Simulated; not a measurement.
# Single-point calculation of Cl

Cl (4 atoms in the cell), computed with DFT PBE+D3(BJ), scalar-relativistic, plane waves, PAW, no spin polarisation.

The structure derives from an entry of the Crystallography Open Database. Figures and captions count atoms from 1; the log counts them from 0 in places.

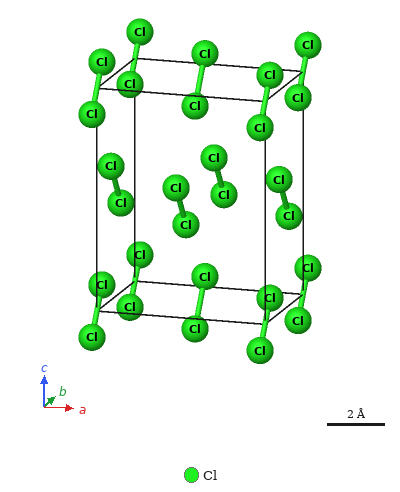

The structure (ball-and-stick view of the cell 2 times as large as that of the calculation, set on its symmetry axes, seen slightly off an axis). Near neighbours in the crystal (not all of them lie inside the picture): Cl has 1 Cl at 2.02 Å.

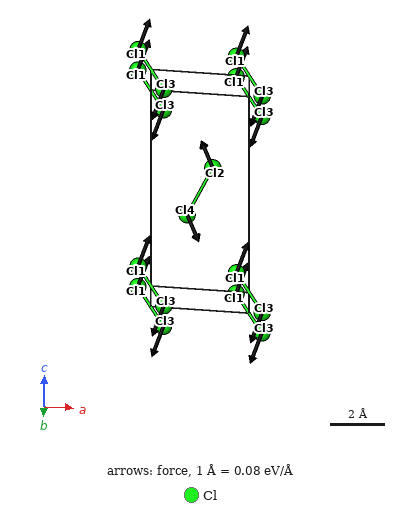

Forces on the atoms as black arrows (ball-and-stick view of the cell of the calculation, seen at an oblique angle; atoms are numbered from 1 in the order of the input). The largest act on all 4 Cl atoms (0.10 eV/Å). The geometry is not a stationary point of this energy.

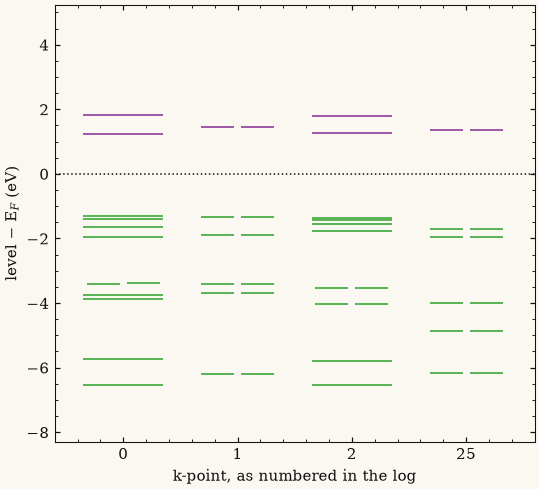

Kohn–Sham levels near the Fermi level (dotted) at the few k-points that the log prints; levels within 0.02 eV of each other stand side by side. Among these points the highest filled and lowest empty levels are 2.55 eV apart; the gap on the full mesh, 2.49 eV, has an edge at a point that isn't printed.

These pictures come from the run below.

**The input**
```yaml
crystal:
  lattice:
    - [3.145, -2.25, 0.0]
    - [3.145, 2.25, 0.0]
    - [0.0, 0.0, 8.21]
  atoms:
    - { symbol: Cl, position: [0.87, 0.13, 0.1] }
    - { symbol: Cl, position: [0.63, 0.37, 0.6] }
    - { symbol: Cl, position: [0.13, 0.87, 0.9] }
    - { symbol: Cl, position: [0.37, 0.63, 0.4] }
basis:
  ecutwfc: 420
kpoints:
  mp_grid: { grid: [6, 6, 2] }
hamiltonian:
  xc: pbe
  dispersion: d3bj
scf:
  occupations: { method: gaussian, width: 0.1 }
output:
  forces: true
  stress: true
  eigenvalues: true
```

Launch command:
```bash
dft run input.yaml --threads 2 --pin off --max-ram 5120MiB --backend cpu --events-out ev --progress --plain --runs-dir out
```

**Log**
```
Engine: dft, x86_64-unknown-linux-gnu
Pseudopotentials: kind: paw
Pseudopotential: Cl, paw, valence charge 7, recommended cutoff 420 eV (normal), Cl.paw
Functional definition: PBE
  parameter kappa = 0.804
  parameter beta = 0.06672455060314922
  exchange = pbe_x(kappa = kappa, mu = beta*pi^2/3)
  correlation = pbe_c(beta = beta)
Crystal: 4 atoms, lattice volume = 116.192 Å³
Basis set: ecut = 420 eV, 2299 PW (Γ), exchange–correlation on 54×54×120 points (8 copies of the dense FFT grid, shifted against one another)
Bands: 18, of which v1, the nominal top of the filled ones, is band 14 counted from 1 (13 counted from 0)
Symmetry: 8 space group operations
Space group: Cmce (ITA 64), of the structure as read, at distance tolerance 4.9e-5 Å
k-points: 26 of 72
Non-local potential: Cl, projectors of the file, l = 0: 2, l = 1: 2, l = 2: 2
PAW form: soft (Blöchl's): semilocal exchange-correlation on the pseudo side does not see the compensation charge
PAW one-centre angular grid: Cl, 110 points (default); XC on 64 Gauss nodes
Initial density: superposition of atomic densities (neutral atoms: chi_scale 0, normalization atom), corrected by the library's trained network
Initial wavefunctions: pseudopotential atomic-orbital guess
Functional: x = pbe(κ = 0.804, μ = 0.2195149727645171), c = pbe(β = 0.06672455060314922)
SCF iter   1: F=—  HF=-4318.506860 eV  |F-HF|=—  |Δ(HF+E_count)|=         —  Δρ=1.54e-3  dr2=1.24e-3  ethr=1.77e-3  ⟨swp⟩=6.1  Hψ=2549  notcnv=0
preconditioner: auto → Resta (q_TF=auto, 2.152 Å⁻¹)  ε∞=3.6  [insulator: Δε(μ)=2.477 eV  Ē_g=11.370 eV  σ=0.100 eV  W_gap=1.00  n_scr=22 (ndim 8)  ℏωp=18.2 eV  f_vac=0.021  D(μ)=0.00/eV (n_scr^D=0)  ε∞_Penn≈3.6]
SCF iter   2: F=—  HF=-4318.507661 eV  |F-HF|=—  |Δ(HF+E_count)|=   8.01e-4  Δρ=8.76e-4  dr2=4.52e-4  ethr=4.42e-6  ⟨swp⟩=2.0  Hψ=952  notcnv=0
SCF iter   3: F=—  HF=-4318.507605 eV  |F-HF|=—  |Δ(HF+E_count)|=   5.59e-5  Δρ=2.31e-4  dr2=7.06e-5  ethr=1.61e-6  ⟨swp⟩=2.0  Hψ=832  notcnv=0
SCF iter   4: F=—  HF=-4318.507591 eV  |F-HF|=—  |Δ(HF+E_count)|=   1.42e-5  Δρ=9.73e-5  dr2=9.68e-6  ethr=2.52e-7  ⟨swp⟩=2.1  Hψ=728  notcnv=0
SCF iter   5: F=—  HF=-4318.507588 eV  |F-HF|=—  |Δ(HF+E_count)|=   2.71e-6  Δρ=1.37e-5  dr2=2.67e-7  ethr=3.46e-8  ⟨swp⟩=2.6  Hψ=881  notcnv=0
SCF iter   6: F=-4318.507588 eV  HF=-4318.507588 eV  |F-HF|=1.05e-8  |Δ(HF+E_count)|=   3.05e-7  Δρ=5.31e-6  dr2=3.03e-8  ethr=3.57e-10  ⟨swp⟩=5.4  Hψ=2176  notcnv=0
SCF 1 converged in 6 iterations: F = -4318.507588 eV  dr2 = 3.03e-8
  greatest PAW one-centre occupation: 0.913 electrons in one spin orbital (limit 2), on the Cl atom at site 3 (counted from 0), in its partial waves of l = 0
SCF converged after 6 iterations
Free energy (F): -4318.507588 eV
Harris-Foulkes:  -4318.507588 eV  (|F-HF|=1.05e-8)
Internal energy: -4318.507588 eV  (E = F + TS)
E sigma→0 (E₀):  -4318.507588 eV
Fermi energy:    1.669091 eV
--- Per-component energies (eV) ---
  E_band       = -148.680457
  E_kinetic    = 638.662760
  E_local      = -1123.512133  (includes V_loc(G=0)·N_el)
  E_nonlocal   = 114.660970
  E_hartree    = 345.168934
  E_xc         = -424.510803
  E_vxc        = -482.620164  (∫ρ·V_xc dr)
  E_paw        = -2635.874392  (= ΣΔE_a)
  E_vpaw       = 13.791919  (= ΣTr[D̂ρ^β])
  E_aug_tail   = 0.000367  (compensation charges beyond the density's cutoff)
  E_ewald      = -1232.499395
  E_disp       = -0.603897  (pairwise vdW)
  E_smearing   = -0.000000  (= −TS)
  E_closure    = -0.000000  (closes the sum)
  Σ components = -4318.507588   (vs F -4318.507588, Δ=0.00e0)
--- Forces (eV/Å), atoms counted from 1 ---
  atom   1  Cl    -0.00000000    -0.04328836     0.08930157
  atom   2  Cl    -0.00000000     0.04328836     0.08930157
  atom   3  Cl    -0.00000000     0.04328836    -0.08930157
  atom   4  Cl    -0.00000000    -0.04328836    -0.08930157
  max |Σ_I F_I| component: 1.39e-17 eV/Å
--- Stress (GPa, compression-positive) ---
        0.163593       0.000000       0.000000
        0.000000      -0.569984       0.000000
        0.000000       0.000000      -0.693718
  P = ⅓ Tr σ = -0.3667 GPa (-3.667 kbar)
--- Band table (eV; the first three rows and the last of 26) ---
  k-point 0: bands = ["-16.1803", "-15.9792", "-12.1856", "-11.6494", "-4.8766", "-4.0744", "-2.1961", "-2.0719", "-1.7300", "-1.7215", "-0.2755", "0.0217", "0.2761", "0.3662", "2.9136", "3.4805", "7.3534", "7.9557"]
  k-point 1: bands = ["-16.0843", "-16.0843", "-11.9195", "-11.9195", "-4.5172", "-4.5172", "-2.0103", "-2.0103", "-1.7258", "-1.7258", "-0.2189", "-0.2189", "0.3208", "0.3208", "3.1139", "3.1139", "7.8974", "7.8974"]
  k-point 2: bands = ["-16.1327", "-15.9566", "-12.1541", "-11.6940", "-4.8691", "-4.1336", "-2.3530", "-2.3519", "-1.8677", "-1.8649", "-0.0965", "0.1198", "0.2268", "0.3092", "2.9215", "3.4489", "7.8577", "8.2528"]
  k-point 25: bands = ["-15.8819", "-15.8819", "-11.8484", "-11.8484", "-4.5087", "-4.5087", "-3.1851", "-3.1851", "-2.3333", "-2.3333", "-0.2764", "-0.2764", "-0.0337", "-0.0337", "3.0215", "3.0215", "9.3664", "9.3664"]
```

**Results in brief**

- outcome: converged
- space group (tolerance 0.01 Å): Cmce (64)
- electrons treated: 28
- free energy: −4318.5076 eV
- Fermi energy: 1.669 eV
- gap on the k-point mesh: 2.49 eV
- pressure: −0.37 GPa
- largest force (length of the vector): 0.099 eV/Å
- hardware: 2 threads of Intel Xeon (Sapphire Rapids), 16 GiB of memory available, shared host
- wall time: 6.8 s (CPU time 3.1 s; the host was busy)
- peak memory: 0.48 GiB
